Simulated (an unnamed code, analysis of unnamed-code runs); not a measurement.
**AlN (P6_3mc): V_Al-O_N, q = −1**

Wanted: the geometry of V_Al-O_N at charge −1 in AlN (P6_3mc), and the states that it brings. We take a cell of 96 host atoms with 1 site emptied and 1 O put on a site of the host.

Main program and level: unnamed code; plane-wave PAW DFT, PBEsol; relaxation and single points of a defect supercell at fixed charge in a uniform background.

**1. The starting structure**

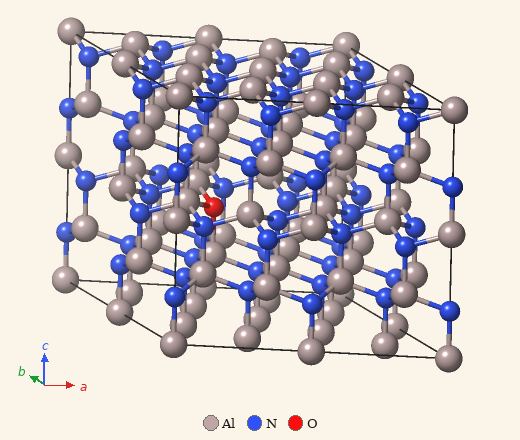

The cell as given, slightly off an axis (aluminium light grey, nitrogen blue, oxygen red). Some periodic images of atoms are drawn too.

The cell holds 95 atoms: 47 Al, 47 N and 1 O. Cell: a = 10.787 Å, b = 10.787 Å, c = 9.967 Å, α = 90.0°, β = 90.0°, γ = 120.0°. It derives from AlN (space group P6_3mc). Nearest the centre at fractional (0.667, 0.667, 0.498): N83 at 1.89 Å, O81 at 1.89 Å, N82 at 1.89 Å, N91 at 1.90 Å, Al86 at 3.07 Å, Al84 at 3.07 Å, Al85 at 3.07 Å, Al75 at 3.07 Å. The cell carries charge −1.

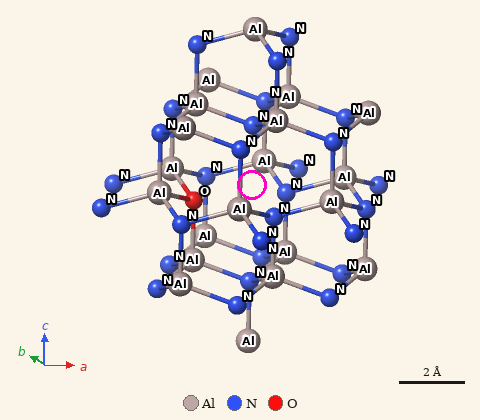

The atoms within 5 Å of the centre. A ring marks the centre wherever it is empty.

Screening for the image-charge correction: ε∞ = (4.50, 4.50, 4.73), ε0 = (8.21, 8.21, 9.77), from a response run on this crystal (DFPT, PBEsol) at that run's own cell.

The cell's shortest repeat is 10.0 Å.

The total moment is held at 1 μB.

**2. Relaxation, PBEsol**

Random displacements of about 0.05 Å break the site symmetry at the start, so that the relaxation can reach a distorted minimum if there is one. Forces are taken at the zone centre alone. The cell holds 1 electron more than the neutral one, with a uniform background that keeps it neutral on the whole. The electron count is odd, so at least one spin is unpaired; this run locks the moment at 1 μB.

The input, qm1_M1.relax_smeared/input.yaml:

```yaml
crystal:
  lattice:
    - [4.67072395, 2.69664373, 0.0]
    - [-4.67072395, 2.69664373, 0.0]
    - [0.0, 0.0, 4.9835286]
  atoms:
    - { symbol: Al, position: [0.0, 0.33333333, 0.4969995] }
    - { symbol: Al, position: [0.33333333, 0.0, 0.4969995] }
    - { symbol: Al, position: [0.66666667, 0.66666667, 0.4969995] }
    - { symbol: Al, position: [0.0, 0.66666667, 0.9969995] }
    - { symbol: Al, position: [0.33333333, 0.33333333, 0.9969995] }
    - { symbol: Al, position: [0.66666667, 0.0, 0.9969995] }
    - { symbol: "N", position: [0.0, 0.66666667, 0.3790005] }
    - { symbol: "N", position: [0.33333333, 0.33333333, 0.3790005] }
    - { symbol: "N", position: [0.66666667, 0.0, 0.3790005] }
    - { symbol: "N", position: [0.0, 0.33333333, 0.8790005] }
    - { symbol: "N", position: [0.33333333, 0.0, 0.8790005] }
    - { symbol: "N", position: [0.66666667, 0.66666667, 0.8790005] }
  supercell: [2, 2, 2]
  defects: [{ vacancy: 76 }, { substitution: { at: 81, symbol: O } }]
total_charge: -1
basis:
  ecutwfc: 420
  xc_grid: 2
hamiltonian:
  xc: pbesol
kpoints:
  mp_grid: { grid: [1, 1, 1] }
magnetization:
  spin_polarized: true
  initial_magnetization: 1
  spin_locking: { lock_magnetization: hard }
scf:
  occupations: { method: fermi_dirac, width: 0.01 }
  max_iter: 60
output:
  forces: true
  charged_corrections:
    epsilon: [4.5, 4.5, 4.73]
    static_epsilon: [8.21, 8.21, 9.77]
    defect_position: [0.666667, 0.666667, 0.4985]
relax:
  f_tol: 0.01
  max_steps: 80
  random_displacement: { amplitude: 0.05, seed: 7 }
checkpoint:
  write: "../qm1_M1.relax_smeared.run"
  compress: false
  write_wavefunctions: true
  write_every: 100000
```

On the command line:

```bash
$ dft run input.yaml --threads 4 --pin off --max-ram 7536MiB --backend cpu --events-out ev --progress --plain --runs-dir out
```

Numbers of over 12 decimals in the logs are rounded to 6 here.

Output:

```text
[... repeated set-up lines and file paths are left out, and long positions are rounded to six places ...]
Engine: dft, aarch64-unknown-linux-gnu
Pseudopotentials: kind: paw
Pseudopotential: Al, paw, valence charge 3, recommended cutoff 420 eV (normal), Al.paw
Pseudopotential: N, paw, valence charge 5, recommended cutoff 420 eV (normal), N.paw
Pseudopotential: O, paw, valence charge 6, recommended cutoff 420 eV (normal), O.paw
Functional definition: PBEsol
  exchange = pbesol_x
  correlation = pbesol_c
Crystal: 95 atoms, lattice volume = 1004.303 Å³
Basis set: ecut = 420 eV, 19593 PW (Γ), exchange–correlation on 150×150×144 points (8 copies of the dense FFT grid, shifted against one another)
Bands: 287, of which v1, the nominal top of the filled ones, is band 192 counted from 1 (191 counted from 0)
Symmetry: 1 space group operations
k-points: 1
Non-local potential: Al, projectors of the file, l = 0: 2, l = 1: 2, l = 2: 1
Non-local potential: N, projectors of the file, l = 0: 2, l = 1: 2, l = 2: 1
Non-local potential: O, projectors of the file, l = 0: 2, l = 1: 2, l = 2: 1
PAW form: soft (Blöchl's): semilocal exchange-correlation on the pseudo side does not see the compensation charge
PAW frozen core: Al, regenerated for the run's functional, and the local potential with it (the file was generated under x = pbe(κ = 0.804, μ = 0.219515), c = pbe(β = 0.066725))
PAW frozen core: N, regenerated for the run's functional, and the local potential with it (the file was generated under x = pbe(κ = 0.804, μ = 0.219515), c = pbe(β = 0.066725))
PAW frozen core: O, regenerated for the run's functional, and the local potential with it (the file was generated under x = pbe(κ = 0.804, μ = 0.219515), c = pbe(β = 0.066725))
PAW one-centre angular grid: Al, 110 points (default); XC on 64 Gauss nodes
PAW one-centre angular grid: N, 110 points (default); XC on 64 Gauss nodes
PAW one-centre angular grid: O, 110 points (default); XC on 64 Gauss nodes
Initial density: superposition of atomic densities (chi_scale 0.1, normalization cell, long waves kept (reshape's long-wave potential 0.36 eV rms))
Starting moments: Σ|m| = 1 μB on 95 of 95 sites
Initial wavefunctions: pseudopotential atomic-orbital guess
Functional: x = pbesol(κ = 0.804, μ = 0.123457), c = pbesol(β = 0.046)
SCF iter   1: F=—  HF=-43187.003937 eV  |F-HF|=—  |Δ(HF+E_count)|=         —  Δρ=6.76e-2 (↑6.39e-2 ↓6.76e-2)  dr2=2.20e2  dr2_m=6.94e-1  M=1.000 μB ∫|m|=1.024 μB  β_m=0.30  ethr=3.10e-3  ⟨swp⟩=6.0  Hψ=2522  notcnv=0  defer=70
preconditioner: auto → Resta (q_TF=auto, 2.323 Å⁻¹)  ε∞=3.7  [insulator: Δε(μ)=0.601 eV  Ē_g=13.968 eV  σ=0.010 eV  W_gap=1.00  n_scr=210 (ndim 8)  ℏωp=22.9 eV  f_vac=0.000  D(μ)=0.00/eV (n_scr^D=0)  ε∞_Penn≈3.7]
spin=Collinear: Resta preconditioning applied to the charge; magnetization (m = ρ↑ − ρ↓) channel mixes plain (no charge-response kernel on spin).
SCF iter   2: F=—  HF=-43139.155452 eV  |F-HF|=—  |Δ(HF+E_count)|=    4.78e1  Δρ=3.32e-2 (↑3.12e-2 ↓3.32e-2)  dr2=4.93e1  dr2_m=3.11e-1  M=1.000 μB ∫|m|=1.042 μB  β_m=0.41  ethr=3.10e-3  ⟨swp⟩=3.0  Hψ=1074  notcnv=0  defer=174
SCF iter   3: F=—  HF=-43126.482097 eV  |F-HF|=—  |Δ(HF+E_count)|=    1.27e1  Δρ=2.10e-2 (↑1.63e-2 ↓2.10e-2)  dr2=1.12e1  dr2_m=3.58e-1  M=1.000 μB ∫|m|=1.080 μB  β_m=0.43  ethr=3.10e-3  ⟨swp⟩=2.5  Hψ=1066  notcnv=0  defer=172
SCF iter   4: F=—  HF=-43125.165719 eV  |F-HF|=—  |Δ(HF+E_count)|=    1.32e0  Δρ=1.28e-2 (↑9.67e-3 ↓1.28e-2)  dr2=4.09e0  dr2_m=1.11e-1  M=1.000 μB ∫|m|=1.087 μB  β_m=0.47  ethr=2.93e-3  ⟨swp⟩=2.0  Hψ=973  notcnv=0  defer=172
SCF iter   5: F=—  HF=-43124.523717 eV  |F-HF|=—  |Δ(HF+E_count)|=   6.42e-1  Δρ=8.96e-3 (↑4.39e-3 ↓8.96e-3)  dr2=1.73e0  dr2_m=1.13e-1  M=1.000 μB ∫|m|=1.108 μB  β_m=0.45  ethr=1.07e-3  ⟨swp⟩=2.5  Hψ=805  notcnv=0  defer=172
SCF iter   6: F=—  HF=-43124.641680 eV  |F-HF|=—  |Δ(HF+E_count)|=   1.18e-1  Δρ=1.07e-2 (↑1.98e-3 ↓1.07e-2)  dr2=2.45e0  dr2_m=2.15e-1  M=1.000 μB ∫|m|=1.128 μB  β_m=0.32  ethr=4.52e-4  ⟨swp⟩=2.0  Hψ=960  notcnv=0  defer=172
SCF iter   7: F=—  HF=-43124.497515 eV  |F-HF|=—  |Δ(HF+E_count)|=   1.44e-1  Δρ=7.67e-3 (↑1.03e-3 ↓7.67e-3)  dr2=1.12e0  dr2_m=1.26e-1  M=1.000 μB ∫|m|=1.121 μB  β_m=0.59  ethr=4.52e-4  ⟨swp⟩=2.0  Hψ=553  notcnv=0  defer=172
SCF iter   8: F=—  HF=-43124.437795 eV  |F-HF|=—  |Δ(HF+E_count)|=   5.97e-2  Δρ=4.45e-3 (↑4.55e-4 ↓4.45e-3)  dr2=3.50e-1  dr2_m=4.62e-2  M=1.000 μB ∫|m|=1.104 μB  β_m=0.71  ethr=2.93e-4  ⟨swp⟩=1.5  Hψ=664  notcnv=0  defer=172
SCF iter   9: F=—  HF=-43124.436442 eV  |F-HF|=—  |Δ(HF+E_count)|=   1.35e-3  Δρ=4.64e-3 (↑3.19e-4 ↓4.64e-3)  dr2=3.53e-1  dr2_m=5.08e-2  M=1.000 μB ∫|m|=1.093 μB  β_m=0.54  ethr=9.15e-5  ⟨swp⟩=2.0  Hψ=557  notcnv=0  defer=172
SCF iter  10: F=—  HF=-43124.432805 eV  |F-HF|=—  |Δ(HF+E_count)|=   3.64e-3  Δρ=2.86e-3 (↑1.85e-4 ↓2.86e-3)  dr2=1.36e-1  dr2_m=1.90e-2  M=1.000 μB ∫|m|=1.087 μB  β_m=0.77  ethr=9.15e-5  ⟨swp⟩=1.0  Hψ=402  notcnv=0  defer=172
SCF iter  11: F=—  HF=-43124.430769 eV  |F-HF|=—  |Δ(HF+E_count)|=   2.04e-3  Δρ=1.51e-4 (↑1.03e-4 ↓1.51e-4)  dr2=5.80e-4  dr2_m=2.49e-5  M=1.000 μB ∫|m|=1.086 μB  β_m=0.66  ethr=3.56e-5  ⟨swp⟩=1.5  Hψ=403  notcnv=0  defer=172
SCF iter  12: F=—  HF=-43124.431697 eV  |F-HF|=—  |Δ(HF+E_count)|=   9.28e-4  Δρ=6.60e-5 (↑2.03e-5 ↓6.60e-5)  dr2=8.91e-5  dr2_m=1.12e-5  M=1.000 μB ∫|m|=1.086 μB  β_m=0.70  ethr=1.51e-7  ⟨swp⟩=2.0  Hψ=872  notcnv=0  defer=172
SCF iter  13: F=—  HF=-43124.431697 eV  |F-HF|=—  |Δ(HF+E_count)|=   7.11e-7  Δρ=3.07e-5 (↑1.08e-5 ↓3.07e-5)  dr2=2.16e-5  dr2_m=1.58e-6  M=1.000 μB ∫|m|=1.086 μB  β_m=0.60  ethr=2.33e-8  ⟨swp⟩=2.0  Hψ=552  notcnv=0  defer=172
SCF iter  14: F=—  HF=-43124.431702 eV  |F-HF|=—  |Δ(HF+E_count)|=   4.35e-6  Δρ=1.27e-4 (↑3.25e-6 ↓1.27e-4)  dr2=2.80e-4  dr2_m=3.70e-5  M=1.000 μB ∫|m|=1.086 μB  β_m=0.41  ethr=5.63e-9  ⟨swp⟩=2.0  Hψ=872  notcnv=0  defer=172  recentre
SCF iter  15: F=—  HF=-43124.431699 eV  |F-HF|=—  |Δ(HF+E_count)|=   2.25e-6  Δρ=8.72e-5 (↑2.96e-6 ↓8.72e-5)  dr2=1.36e-4  dr2_m=1.68e-5  M=1.000 μB ∫|m|=1.087 μB  β_m=0.33  ethr=5.63e-9  ⟨swp⟩=2.5  Hψ=697  notcnv=0  defer=172
SCF iter  16: F=—  HF=-43124.431697 eV  |F-HF|=—  |Δ(HF+E_count)|=   2.37e-6  Δρ=8.01e-6 (↑1.14e-6 ↓8.01e-6)  dr2=1.01e-6  dr2_m=1.41e-7  M=1.000 μB ∫|m|=1.086 μB  β_m=0.67  ethr=6.53e-10  ⟨swp⟩=2.0  Hψ=1285  notcnv=0
SCF iter  17: F=—  HF=-43124.431697 eV  |F-HF|=—  |Δ(HF+E_count)|=   3.31e-9  Δρ=4.55e-6 (↑4.87e-7 ↓4.55e-6)  dr2=4.08e-7  dr2_m=4.22e-8  M=1.000 μB ∫|m|=1.086 μB  β_m=0.56  ethr=2.65e-10  ⟨swp⟩=2.5  Hψ=877  notcnv=0
[...]
SCF iter   2: F=—  HF=-43128.414426 eV  |F-HF|=—  |Δ(HF+E_count)|=   2.19e-3  Δρ=2.71e-3 (↑1.70e-4 ↓2.71e-3)  dr2=1.41e-1  dr2_m=1.56e-2  M=1.000 μB ∫|m|=1.085 μB  β_m=0.20  ethr=7.07e-6  ⟨swp⟩=1.5  Hψ=809  notcnv=0  defer=172  recentre
SCF iter   3: F=—  HF=-43128.411844 eV  |F-HF|=—  |Δ(HF+E_count)|=   2.58e-3  Δρ=1.67e-4 (↑3.72e-5 ↓1.67e-4)  dr2=5.58e-4  dr2_m=6.29e-5  M=1.000 μB ∫|m|=1.079 μB  β_m=0.15  ethr=7.07e-6  ⟨swp⟩=2.0  Hψ=550  notcnv=0  defer=172
SCF iter   4: F=—  HF=-43128.411820 eV  |F-HF|=—  |Δ(HF+E_count)|=   2.37e-5  Δρ=3.58e-5 (↑3.58e-5 ↓2.83e-5)  dr2=4.12e-5  dr2_m=3.52e-6  M=1.000 μB ∫|m|=1.079 μB  β_m=0.32  ethr=1.46e-7  ⟨swp⟩=1.5  Hψ=403  notcnv=0  defer=172
SCF iter   5: F=—  HF=-43128.412826 eV  |F-HF|=—  |Δ(HF+E_count)|=   1.01e-3  Δρ=2.23e-4 (↑7.98e-6 ↓2.23e-4)  dr2=1.10e-3  dr2_m=1.14e-4  M=1.000 μB ∫|m|=1.079 μB  β_m=0.32  ethr=1.08e-8  ⟨swp⟩=2.0  Hψ=696  notcnv=0  defer=172
SCF iter   6: F=—  HF=-43128.412808 eV  |F-HF|=—  |Δ(HF+E_count)|=   1.83e-5  Δρ=3.80e-5 (↑6.64e-6 ↓3.80e-5)  dr2=1.33e-5  dr2_m=3.54e-6  M=1.000 μB ∫|m|=1.079 μB  β_m=0.66  ethr=1.08e-8  ⟨swp⟩=2.0  Hψ=696  notcnv=0  defer=172
SCF iter   7: F=—  HF=-43128.412808 eV  |F-HF|=—  |Δ(HF+E_count)|=   6.36e-8  Δρ=1.78e-5 (↑3.42e-6 ↓1.78e-5)  dr2=4.41e-6  dr2_m=8.51e-7  M=1.000 μB ∫|m|=1.079 μB  β_m=0.83  ethr=3.47e-9  ⟨swp⟩=2.0  Hψ=695  notcnv=0  defer=172
SCF iter   8: F=—  HF=-43128.412808 eV  |F-HF|=—  |Δ(HF+E_count)|=   2.42e-8  Δρ=6.49e-6 (↑1.30e-6 ↓6.49e-6)  dr2=9.35e-7  dr2_m=1.01e-7  M=1.000 μB ∫|m|=1.079 μB  β_m=0.91  ethr=1.15e-9  ⟨swp⟩=2.0  Hψ=695  notcnv=0  defer=172
SCF iter   9: F=—  HF=-43128.412808 eV  |F-HF|=—  |Δ(HF+E_count)|=   2.39e-8  Δρ=1.12e-5 (↑1.01e-6 ↓1.12e-5)  dr2=2.52e-6  dr2_m=2.85e-7  M=1.000 μB ∫|m|=1.079 μB  β_m=0.92  ethr=2.44e-10  ⟨swp⟩=2.0  Hψ=550  notcnv=0  defer=172  recentre
SCF iter  10: F=—  HF=-43128.412808 eV  |F-HF|=—  |Δ(HF+E_count)|=   3.00e-8  Δρ=6.90e-6 (↑8.30e-7 ↓6.90e-6)  dr2=1.07e-6  dr2_m=1.01e-7  M=1.000 μB ∫|m|=1.079 μB  β_m=0.81  ethr=2.44e-10  ⟨swp⟩=1.5  Hψ=403  notcnv=0  defer=172
SCF iter  11: F=—  HF=-43128.412808 eV  |F-HF|=—  |Δ(HF+E_count)|=   2.28e-8  Δρ=4.33e-6 (↑5.28e-7 ↓4.33e-6)  dr2=4.31e-7  dr2_m=3.94e-8  M=1.000 μB ∫|m|=1.079 μB  β_m=0.46  ethr=2.44e-10  ⟨swp⟩=1.0  Hψ=402  notcnv=0  defer=172
iter 12 did not close the SCF: its close was put off for a magnetic moment that had not settled (scf_convergence_deferred on its scf_iter line)
SCF iter  12: F=-43128.412808 eV  HF=-43128.412808 eV  |F-HF|=3.46e-8  |Δ(HF+E_count)|=   1.41e-8  Δρ=1.31e-6 (↑1.67e-7 ↓1.31e-6)  dr2=4.08e-8  dr2_m=3.66e-9  M=1.000 μB ∫|m|=1.079 μB  β_m=0.55  ethr=2.61e-11  ⟨swp⟩=2.0  Hψ=988  notcnv=0
SCF iter  13: F=-43128.412808 eV  HF=-43128.412808 eV  |F-HF|=4.34e-9  |Δ(HF+E_count)|=   1.25e-9  Δρ=4.65e-7 (↑6.50e-8 ↓4.65e-7)  dr2=5.22e-9  dr2_m=5.01e-10  M=1.000 μB ∫|m|=1.079 μB  ethr=1.06e-11  ⟨swp⟩=1.0  Hψ=984  notcnv=0
SCF 8 converged in 13 iterations: F = -43128.412808 eV  dr2 = 5.22e-9
relax step   8: F+E_penalty+E_count = -43128.41280793 eV  Δ(F+E_penalty+E_count) = -4.277e-5 eV  max|allowed force component| = 5.701e-3 eV/Å  Δτ_max = 0.0010 Å  (13 SCF iters, accepted)
NSCF: frozen V_eff on 1 k-points
the band table was solved once a step of the walk had ended and its energy, with any forces and stress, was formed, with the checks that follow a solve (2801 applications of the Hamiltonian). They found nothing against the state; [...]
SCF converged after 13 iterations
Stability checked in part: among states of this total moment the steps that led to this state did not find it unstable. No probe was made; neither looks for a lower state of another moment (fixed_total_moment; see scf.lower_state_search)
Magnetization: 1.0000 μB (192.0000 up, 191.0000 down)
Absolute magnetization: 1.0814 μB (∫|ρ↑−ρ↓|, with the PAW one-centre terms)
Spin contamination: 0.0033 ħ² per cell (⟨S²⟩ above its minimum at these occupations)
Per-site moments (μB) at R_I (Å): [(-1.9032701276258353e-5, 0.778849), (2.1335472711172193e-7, 0.778807), (1.7497599318855433e-5, 0.776489), [... 92 left out ...]
Free energy (F): -43128.412808 eV
Harris-Foulkes:  -43128.412808 eV  (|F-HF|=4.34e-9)
Internal energy: -43128.398996 eV  (E = F + TS)
E sigma→0 (E₀):  -43128.405902 eV
Entropy (-TS):   -0.013812 eV (-0.145 meV/atom)
Fermi energy:    7.833283 (↑ 9.158074, ↓ 7.833283) eV
--- Per-component energies (eV) ---
  E_band       = 600.350794
  E_kinetic    = 7650.649919
  E_local      = -11079.538264  (includes V_loc(G=0)·N_el)
  E_nonlocal   = 2666.833294
  E_hartree    = 3823.945066
  E_xc         = -4811.929591
  E_vxc        = -5152.690531  (∫ρ·V_xc dr)
  E_paw        = -27308.310243  (= ΣΔE_a)
  E_vpaw       = -1132.800824  (= ΣTr[D̂ρ^β])
  E_aug_tail   = 0.006924  (compensation charges beyond the density's cutoff)
  E_ewald      = -14072.311567
  E_core_change = 2.255467  (= ΣΔE_core)
  E_smearing   = -0.013812  (= −TS)
  E_closure    = -0.000000  (closes the sum)
  E_deformation_potential = -16.887722  (in the stress; not in F)
  Σ components = -43128.412808   (vs F -43128.412808, Δ=0.00e0)
--- Forces (eV/Å), atoms counted from 1 ---
  atom   1  Al     0.00010038    -0.00027846     0.00030712
  atom   2  Al    -0.00008298    -0.00025297    -0.00008724
  [... 70 atoms left out ...]
  atom  73  Al    -0.00077758    -0.00039308     0.00459431
  atom  74  Al    -0.00004135     0.00059789     0.00140012
  atom  75  Al     0.00002589     0.00033784     0.00309557
  [... 5 atoms left out ...]
  atom  81  O     -0.00139163    -0.00065096    -0.00157037
  atom  82  N      0.00180420    -0.00142413    -0.00066752
  atom  83  N     -0.00035050     0.00250255    -0.00146692
  atom  84  Al    -0.00472377    -0.00315693     0.00018098
  atom  85  Al     0.00477102    -0.00329039    -0.00006185
  atom  86  Al    -0.00016249     0.00570075     0.00025537
  [... 4 atoms left out ...]
  atom  91  N      0.00038212     0.00008518    -0.00051356
  [... 4 atoms left out ...]
  max |Σ_I F_I| component: 2.20e-4 eV/Å
--- Charged-cell corrections in eV (Makov–Payne, q = -1.000 e, ε = [8.210, 8.210, 9.770]) ---
  F (periodic)     = -43128.412808  (uncorrected; the corrections below are reported, never added to it)
  E_corr1          = +0.235747  (monopole, q²α_M/2ε̄L, of the cell on which ε is isotropic)
  F Makov-Payne    = -43128.177060  (F + E_corr1; no measured alignment; for a localised charge, not one spread in a band: unchecked)
  no potential alignment in this run, which stands beside a crystal: run the host's input off dft write-host-input, and read the two finished runs by dft place-levels (neither reads a slab, a wire or a sheet, whose cell leaves a vacuum)
--- Band table (eV) ---
  k-point 0 ↑: bands = ["-11.1683", "-8.2943", "-7.4487", "-7.4296", [... 279 left out ...] "17.0056", "17.2092", "17.3283", "17.4163"]
  k-point 0 ↓: bands = ["-11.1681", "-8.2872", "-7.4458", "-7.4275", [... 279 left out ...] "17.0154", "17.2276", "17.3458", "17.4269"]
--- Relaxed structure (8 steps of the walk, 7 accepted, 0 SCFs on fresh bases) ---
  F+E_penalty+E_count = -43128.41280793 eV   max|allowed force component| = 5.701e-3 eV/Å
  atoms:
    - { symbol: Al, position: [-0.001082, 0.165272, 0.249354] }
    - { symbol: Al, position: [0.165578, -0.001451, 0.249438] }
    [... 70 atoms left out ...]
    - { symbol: Al, position: [0.500466, 0.666215, 0.246438] }
    - { symbol: Al, position: [0.666833, 0.500738, 0.250049] }
    - { symbol: Al, position: [0.832305, 0.831689, 0.250037] }
    [... 5 atoms left out ...]
    - { symbol: O, position: [0.475565, 0.666217, 0.428934] }
    - { symbol: N, position: [0.666632, 0.482997, 0.433594] }
    - { symbol: N, position: [0.849858, 0.849445, 0.433598] }
    - { symbol: Al, position: [0.501499, 0.666220, 0.749684] }
    - { symbol: Al, position: [0.667115, 0.500401, 0.746199] }
    - { symbol: Al, position: [0.832934, 0.832041, 0.746206] }
    [... 4 atoms left out ...]
    - { symbol: N, position: [0.666560, 0.666223, 0.712607] }
    [... 4 atoms left out ...]
```

Elapsed: 2.7 min, on 4 threads of Arm Neoverse V1, shared host; peak memory 1.9 GiB.

(Part 1 of 2 ends here.)

[Logs are printed without paths, hosts, clocks, repeated set-up lines and the standing remarks that a program may print on its own settings, such as how far it seeks lower states.]

[Hosts, paths, dates, database ids (printed as entryN), source tags and the programs' standing remarks are cut or masked in the printed files.]

[A defect's name tells the site on which it was built; relaxed atoms can leave that site.]

[For some hosts the program warned that the k-mesh of the response run may be too coarse for force constants and the static dielectric constant; such warnings are not shown here.]
